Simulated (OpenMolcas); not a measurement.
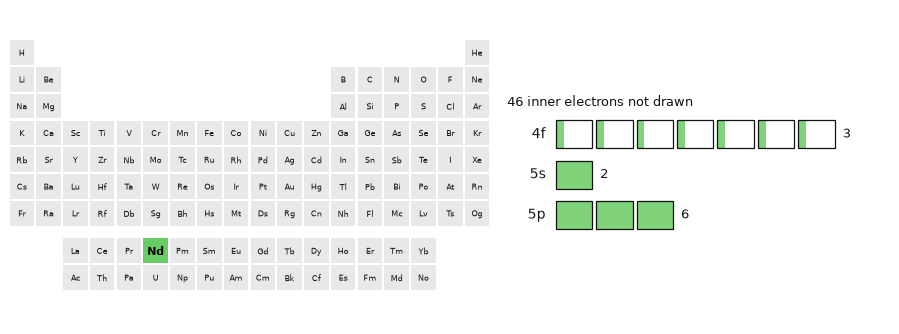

Left, the place of neodymium in the periodic table; right, the outer shells of the leading configuration of the lowest level: a box for each of the 2l + 1 orbitals, shaded by the share of the shell that is filled, with the electron count at the right.

## Nd³⁺: multiconfigurational calculation (part 1 of 2)

System: Nd³⁺, among 8 point charges of −1 e at 2.54 Å, square antiprism (D4d), axial distortion 1.19, whose field is part of the energies.
Method: state-averaged CASSCF, active space 3 electrons in the shell 4f, basis ANO-RCC-VDZP, DKH2 scalar Hamiltonian, spin-orbit coupling by RASSI with atomic mean-field integrals (OpenMolcas).

**Output (extracts)**
```
--- SEWARD ---
Basis set label: ND.ANO-RCC...7S6P4D2F1G.

      Electronic valence basis set:
      ------------------
      Associated Effective Charge  60.000000 au
      Associated Actual Charge     60.000000 au
      Nuclear Model: Point charge

      Shell  nPrim  nBasis  Cartesian Spherical Contaminant
         s      25       7        X
         p      22       6        X
         d      15       4                 X
         f      11       2                 X
         g       4       1                 X
                  Relativistic Douglas-Kroll-Hess integrals:
                    - DKH order of Hamiltonian: 2
                    - DKH order of Properties : 0
                  Atomic mean-field integrals
--- RASSCF ---
Wave function specifications:
      -----------------------------

      Number of closed shell electrons          54
      Number of electrons in active shells       3
      Max number of holes in RAS1 space          0
      Max nr of electrons in RAS3 space          0
      Number of inactive orbitals               27
      Number of active orbitals                  7
      Number of secondary orbitals              34
      Spin quantum number                      1.5
      State symmetry                             1
Orbital specifications:
      -----------------------

      Symmetry species                           1
                                                 a
      Frozen orbitals                            0
      Inactive orbitals                         27
      Active orbitals                            7
      RAS1 orbitals                              0
      RAS2 orbitals                              7
      RAS3 orbitals                              0
      Secondary orbitals                        34
      Deleted orbitals                           0
      Number of basis functions                 68
      Number of CSFs                            35
      Number of root(s) required                35
      Iter CI   SX   CI       RASSCF       Energy    max ROT     max BLB   max BLB  Level Ln srch  Step   QN
          iter iter root      energy       change     param      element    value   shift minimum  type update
 Nr of preliminary CI iterations:   1
      Total energies have been shifted. Add                -9000.00 au
        1   1    8    0  -619.58012039    0.00E+00  -8.41E-02   26  41 1 -2.16E-01*  0.32   0.00    SX    NO
        2   1    8    0  -619.66544993   -8.53E-02* -3.23E-02   23  52 1  6.51E-02*  0.58   0.00    SX    NO
        3   1    8    0  -619.67302627   -7.58E-03* -5.10E-03   26  38 1  1.73E-02*  0.51   0.00    SX    NO
        4   1    7    0  -619.67362472   -5.98E-04* -2.56E-03   23  52 1  4.33E-03*  0.53   0.00    SX    NO
        5   1    7    0  -619.67368378   -5.91E-05*  6.33E-04   26  38 1  2.21E-03*  0.53   0.98    QN   YES
        6   1    6    0  -619.67369082   -7.04E-06*  2.07E-04   26  38 1  5.31E-04*  0.53   1.29    QN   YES
        7   1    5    0  -619.67369127   -4.45E-07* -3.07E-05   27  31 1 -7.46E-05   0.53   1.04    QN   YES
        8   1    4    0  -619.67369128   -1.14E-08* -1.96E-05   27  31 1 -3.03E-05   0.53   1.59    QN   YES
        9   1    3    0  -619.67369128   -2.37E-09  -1.73E-06   25  37 1 -3.83E-06   0.53   1.03    QN   YES
      Convergence after  9 iterations
       10   1    3    0  -619.67369128   -2.18E-11  -1.73E-06   27  42 1 -1.82E-06   0.53   1.03    QN   YES
      Natural orbitals and occupation numbers for root  1
      sym 1:   0.258630   0.678853   0.165330   0.794374   0.165330   0.678853   0.258630
      Natural orbitals and occupation numbers for root  2
      sym 1:   0.212717   0.587356   0.412644   0.787283   0.035136   0.586830   0.378035
      Natural orbitals and occupation numbers for root  3
      sym 1:   0.212717   0.787283   0.035136   0.412644   0.587356   0.586830   0.378035
::    RASSCF root number  1 Total energy:  -9619.74138785
::    RASSCF root number  2 Total energy:  -9619.74135260
::    RASSCF root number  3 Total energy:  -9619.74135260
::    RASSCF root number  4 Total energy:  -9619.74120683
::    RASSCF root number  5 Total energy:  -9619.74120683
::    RASSCF root number  6 Total energy:  -9619.74085628
::    RASSCF root number  7 Total energy:  -9619.74085628
::    RASSCF root number  8 Total energy:  -9619.74022717
::    RASSCF root number  9 Total energy:  -9619.74022682
::    RASSCF root number 10 Total energy:  -9619.73937989
::    RASSCF root number 11 Total energy:  -9619.73937989
::    RASSCF root number 12 Total energy:  -9619.73865755
::    RASSCF root number 13 Total energy:  -9619.73865755
::    RASSCF root number 14 Total energy:  -9619.67655867
::    RASSCF root number 15 Total energy:  -9619.67655867
::    RASSCF root number 16 Total energy:  -9619.67412491
::    RASSCF root number 17 Total energy:  -9619.67412491
::    RASSCF root number 18 Total energy:  -9619.67392988
::    RASSCF root number 19 Total energy:  -9619.67227761
::    RASSCF root number 20 Total energy:  -9619.67227761
::    RASSCF root number 21 Total energy:  -9619.67171662
::    RASSCF root number 22 Total energy:  -9619.63593549
::    RASSCF root number 23 Total energy:  -9619.63593530
::    RASSCF root number 24 Total energy:  -9619.63558624
::    RASSCF root number 25 Total energy:  -9619.63550986
::    RASSCF root number 26 Total energy:  -9619.63550986
::    RASSCF root number 27 Total energy:  -9619.63529383
::    RASSCF root number 28 Total energy:  -9619.63529383
::    RASSCF root number 29 Total energy:  -9619.63512826
::    RASSCF root number 30 Total energy:  -9619.63512826
--- RASSCF ---
Wave function specifications:
      -----------------------------

      Number of closed shell electrons          54
      Number of electrons in active shells       3
      Max number of holes in RAS1 space          0
      Max nr of electrons in RAS3 space          0
      Number of inactive orbitals               27
      Number of active orbitals                  7
      Number of secondary orbitals              34
      Spin quantum number                      0.5
      State symmetry                             1
Orbital specifications:
      -----------------------

      Symmetry species                           1
                                                 a
      Frozen orbitals                            0
      Inactive orbitals                         27
      Active orbitals                            7
      RAS1 orbitals                              0
      RAS2 orbitals                              7
      RAS3 orbitals                              0
      Secondary orbitals                        34
      Deleted orbitals                           0
      Number of basis functions                 68
      Number of CSFs                           112
      Number of root(s) required               112
      Iter CI   SX   CI       RASSCF       Energy    max ROT     max BLB   max BLB  Level Ln srch  Step   QN
          iter iter root      energy       change     param      element    value   shift minimum  type update
 Nr of preliminary CI iterations:   1
        1   1    0    0 -9619.57293824    0.00E+00   0.00E+00   28  53 1 -7.00E-03*  0.00   0.00    SX    NO
      Natural orbitals and occupation numbers for root  1
      sym 1:   0.387447   0.473536   0.437367   0.387448   0.472654   0.437373   0.404175
      Natural orbitals and occupation numbers for root  2
      sym 1:   0.387448   0.473536   0.437367   0.387447   0.472654   0.437373   0.404175
      Natural orbitals and occupation numbers for root  3
      sym 1:   0.408962   0.428089   0.398780   0.528337   0.398780   0.428089   0.408962
::    RASSCF root number  1 Total energy:  -9619.67492958
::    RASSCF root number  2 Total energy:  -9619.67492958
::    RASSCF root number  3 Total energy:  -9619.67488118
::    RASSCF root number  4 Total energy:  -9619.67487998
::    RASSCF root number  5 Total energy:  -9619.67483927
::    RASSCF root number  6 Total energy:  -9619.67483927
::    RASSCF root number  7 Total energy:  -9619.67478361
::    RASSCF root number  8 Total energy:  -9619.67478361
::    RASSCF root number  9 Total energy:  -9619.67475002
::    RASSCF root number 10 Total energy:  -9619.67475002
::    RASSCF root number 11 Total energy:  -9619.67473967
::    RASSCF root number 12 Total energy:  -9619.65509605
::    RASSCF root number 13 Total energy:  -9619.65509518
::    RASSCF root number 14 Total energy:  -9619.65356812
::    RASSCF root number 15 Total energy:  -9619.65356812
::    RASSCF root number 16 Total energy:  -9619.65250344
::    RASSCF root number 17 Total energy:  -9619.65250344
::    RASSCF root number 18 Total energy:  -9619.65185388
::    RASSCF root number 19 Total energy:  -9619.65185388
::    RASSCF root number 20 Total energy:  -9619.65163894
::    RASSCF root number 21 Total energy:  -9619.64446945
::    RASSCF root number 22 Total energy:  -9619.64431279
::    RASSCF root number 23 Total energy:  -9619.64431279
::    RASSCF root number 24 Total energy:  -9619.64383778
::    RASSCF root number 25 Total energy:  -9619.64383778
::    RASSCF root number 26 Total energy:  -9619.64303438
::    RASSCF root number 27 Total energy:  -9619.64303438
::    RASSCF root number 28 Total energy:  -9619.64189598
::    RASSCF root number 29 Total energy:  -9619.64189544
::    RASSCF root number 30 Total energy:  -9619.64041618
```

(Continued in part 2.) Outcome of the run: converged.

The OpenMolcas run behind this took 29 s on one thread of Arm Neoverse V2. Command: `OMP_NUM_THREADS=1 MOLCAS_MEM=2252 MOLCAS_PROJECT=a pymolcas a.inp > a.log`. The host was shared with other jobs.
